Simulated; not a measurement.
**Single-point calculation, with input and output: HgPt**

The run: single-point calculation of HgPt (P4/mmm, 2 atoms in the cell). Method and program: DFT PBE, scalar-relativistic, plane waves, PAW, no spin polarisation.

The structure derives from an entry of the Crystallography Open Database. Figures and captions count atoms from 1; the log counts them from 0 in places.

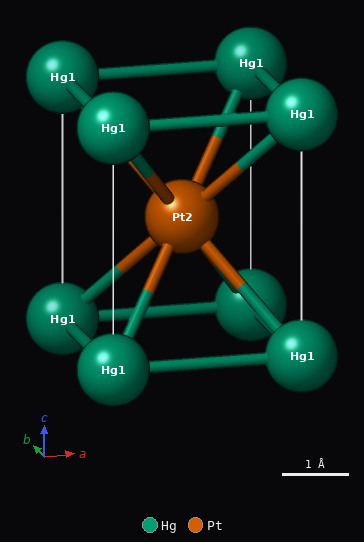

The structure (ball-and-stick view of the cell of the calculation, seen slightly off an axis; atoms are numbered from 1 in the order of the input).

Input:
```yaml
crystal:
  lattice:
    - [2.9710009731, 0.0, 0.0]
    - [0.0, 2.9710009731, 0.0]
    - [0.0, 0.0, 3.8250012528]
  atoms:
    - { symbol: Hg, position: [0.0, 0.0, 0.0] }
    - { symbol: Pt, position: [0.5, 0.5, 0.5] }
basis:
  ecutwfc: 420
kpoints:
  mp_grid: { grid: [6, 6, 6] }
hamiltonian:
  xc: pbe
scf:
  occupations: { method: gaussian, width: 0.1 }
output:
  forces: true
  stress: true
  eigenvalues: true
```

Hardware: 4 threads of Arm Neoverse V2, 24 GiB of memory available, shared host.

Launch command:
```bash
dft run input.yaml --threads 4 --pin off --max-ram 10240MiB --backend cpu --events-out ev --progress --plain --runs-dir out
```

The program's output:
```
Engine: dft, aarch64-unknown-linux-gnu
Pseudopotentials: kind: paw
Pseudopotential: Hg, paw, valence charge 20, recommended cutoff 420 eV (normal), Hg.paw
Pseudopotential: Pt, paw, valence charge 18, recommended cutoff 420 eV (normal), Pt.paw
Functional definition: PBE
  parameter kappa = 0.804
  parameter beta = 0.06672455060314922
  exchange = pbe_x(kappa = kappa, mu = beta*pi^2/3)
  correlation = pbe_c(beta = beta)
Crystal: 2 atoms, lattice volume = 33.763 Å³
Basis set: ecut = 420 eV, 633 PW (Γ), exchange–correlation on 40×40×54 points (8 copies of the dense FFT grid, shifted against one another)
Bands: 23, of which v1, the nominal top of the filled ones, is band 19 counted from 1 (18 counted from 0)
Symmetry: 16 space group operations
Space group: P4/mmm (ITA 123), of the structure as read, at distance tolerance 3.2e-5 Å
k-points: 40 of 216
Non-local potential: Hg, projectors of the file, l = 0: 3, l = 1: 2, l = 2: 2, l = 3: 1
Non-local potential: Pt, projectors of the file, l = 0: 3, l = 1: 2, l = 2: 2, l = 3: 1
PAW form: soft (Blöchl's): semilocal exchange-correlation on the pseudo side does not see the compensation charge
PAW one-centre angular grid: Hg, 590 points (default); XC on 64 Gauss nodes
PAW one-centre angular grid: Pt, 590 points (default); XC on 64 Gauss nodes
Initial density: superposition of atomic densities (neutral atoms: chi_scale 0, normalization atom), corrected by the library's trained network
Initial wavefunctions: pseudopotential atomic-orbital guess
Functional: x = pbe(κ = 0.804, μ = 0.2195149727645171), c = pbe(β = 0.06672455060314922)
SCF iter   1: F=—  HF=-26336.298087 eV  |F-HF|=—  |Δ(HF+E_count)|=         —  Δρ=6.65e-3  dr2=1.49e-2  ethr=1.77e-3  ⟨swp⟩=4.9  Hψ=3455  notcnv=0
preconditioner: auto → none  [insulator: Δε(μ)=0.134 eV  Ē_g=11.456 eV  σ=0.100 eV  W_gap=0.62  n_scr=14 (ndim 8)  ℏωp=30.0 eV  f_vac=0.000  D(μ)=1.00/eV (n_scr^D=6)  ε∞_Penn≈7.8]
SCF iter   2: F=—  HF=-26336.296283 eV  |F-HF|=—  |Δ(HF+E_count)|=   1.80e-3  Δρ=2.03e-3  dr2=7.85e-4  ethr=3.92e-5  ⟨swp⟩=2.2  Hψ=1490  notcnv=0  defer=1
SCF iter   3: F=—  HF=-26336.296233 eV  |F-HF|=—  |Δ(HF+E_count)|=   5.04e-5  Δρ=5.37e-4  dr2=3.21e-5  ethr=2.06e-6  ⟨swp⟩=2.1  Hψ=1120  notcnv=0  defer=1
SCF iter   4: F=—  HF=-26336.296213 eV  |F-HF|=—  |Δ(HF+E_count)|=   2.01e-5  Δρ=9.36e-5  dr2=1.34e-6  ethr=8.46e-8  ⟨swp⟩=2.1  Hψ=1349  notcnv=0  defer=1
iter 5 did not close the SCF: its close was put off for the readings that it lacked (scf_convergence_deferred on its scf_iter line)
SCF iter   5: F=-26336.296213 eV  HF=-26336.296213 eV  |F-HF|=6.21e-8  |Δ(HF+E_count)|=   5.61e-7  Δρ=2.00e-5  dr2=4.04e-8  ethr=3.54e-9  ⟨swp⟩=2.1  Hψ=1472  notcnv=0  defer=1
SCF iter   6: F=-26336.296213 eV  HF=-26336.296213 eV  |F-HF|=4.37e-11  |Δ(HF+E_count)|=   7.14e-8  Δρ=1.63e-6  dr2=2.83e-10  ethr=1.06e-10  ⟨swp⟩=2.5  Hψ=3281  notcnv=0
SCF 1 converged in 6 iterations: F = -26336.296213 eV  dr2 = 2.83e-10
  greatest PAW one-centre occupation: 1.000 electrons in one spin orbital (limit 2), on the Hg atom at site 0 (counted from 0), in its partial waves of l = 0
SCF converged after 6 iterations
Free energy (F): -26336.296213 eV
Harris-Foulkes:  -26336.296213 eV  (|F-HF|=4.37e-11)
Internal energy: -26336.291972 eV  (E = F + TS)
E sigma→0 (E₀):  -26336.294093 eV
Entropy (-TS):   -0.004242 eV (-2.121 meV/atom)
Fermi energy:    21.510734 eV
--- Per-component energies (eV) ---
  E_band       = -422.446818
  E_kinetic    = 1244.971810
  E_local      = -3578.290760  (includes V_loc(G=0)·N_el)
  E_nonlocal   = 272.882417
  E_hartree    = 1466.653937
  E_xc         = -483.751277
  E_vxc        = -567.349190  (∫ρ·V_xc dr)
  E_paw        = -19397.868878  (= ΣΔE_a)
  E_vpaw       = -727.970348  (= ΣTr[D̂ρ^β])
  E_aug_tail   = 0.001156  (compensation charges beyond the density's cutoff)
  E_ewald      = -5860.890376
  E_smearing   = -0.004242  (= −TS)
  E_closure    = -0.000000  (closes the sum)
  Σ components = -26336.296213   (vs F -26336.296213, Δ=0.00e0)
--- Forces (eV/Å), atoms counted from 1 ---
  atom   1  Hg    -0.00000000     0.00000000     0.00000000
  atom   2  Pt     0.00000000    -0.00000000    -0.00000000
  max |Σ_I F_I| component: 8.72e-29 eV/Å
--- Stress (GPa, compression-positive) ---
       11.497552      -0.000000      -0.000000
       -0.000000      11.497552      -0.000000
       -0.000000      -0.000000      13.528570
  P = ⅓ Tr σ = 12.1746 GPa (121.746 kbar)
--- Band table (eV; the first three rows and the last of 40) ---
  k-point 0: bands = ["-93.8079", "-76.5357", "-42.2531", "-42.2531", "-42.2515", "-30.8138", "-30.7466", "-30.7466", "10.7600", "12.5836", "12.7675", "14.2950", "14.2950", "14.9425", "17.4431", "18.3560", "20.2019", "20.2019", "20.4497", "22.9710", "28.2029", "29.7133", "29.7133"]
  k-point 1: bands = ["-93.8079", "-76.5357", "-42.2531", "-42.2531", "-42.2517", "-30.8155", "-30.7467", "-30.7467", "11.1059", "12.6430", "12.9183", "14.3462", "14.3462", "14.9630", "17.3166", "18.0812", "19.9081", "19.9081", "20.4046", "21.1977", "30.5193", "30.5193", "30.6865"]
  k-point 2: bands = ["-93.8078", "-76.5357", "-42.2530", "-42.2530", "-42.2521", "-30.8191", "-30.7469", "-30.7469", "11.9694", "12.7703", "13.3990", "14.4580", "14.4580", "15.0047", "16.8107", "17.0586", "19.3716", "19.3716", "19.4229", "20.3140", "32.5810", "32.5810", "35.0947"]
  k-point 39: bands = ["-93.8047", "-76.5277", "-42.3037", "-42.3037", "-42.2433", "-30.8534", "-30.8534", "-30.7990", "12.9258", "13.4770", "13.4770", "14.8984", "15.7463", "16.3856", "16.9005", "16.9005", "19.6924", "21.3411", "23.1410", "26.4447", "27.3832", "27.3832", "27.4703"]
```

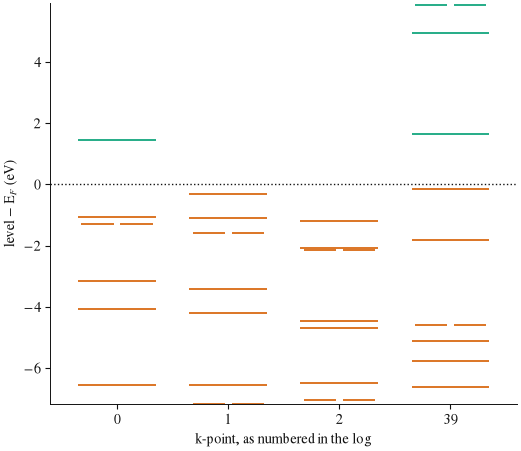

Kohn–Sham levels near the Fermi level (dotted) at the few k-points that the log prints; levels within 0.02 eV of each other stand side by side. The system is metallic on the full mesh.

Summary:

- outcome: converged
- space group (tolerance 0.01 Å): P4/mmm (123)
- electrons treated: 38
- free energy: −26336.2962 eV
- Fermi energy: 21.511 eV
- gap on the k-point mesh: none (metallic)
- pressure: 12.17 GPa
- largest force (length of the vector): under 0.001 eV/Å
- wall time: 0.97 s (CPU time 1.9 s)
- peak memory: 0.3 GiB

Notes:

Spin–orbit coupling is left out, which matters for Hg and Pt. The cell is under a pressure of 12.2 GPa at this level, so it is not at its equilibrium volume.
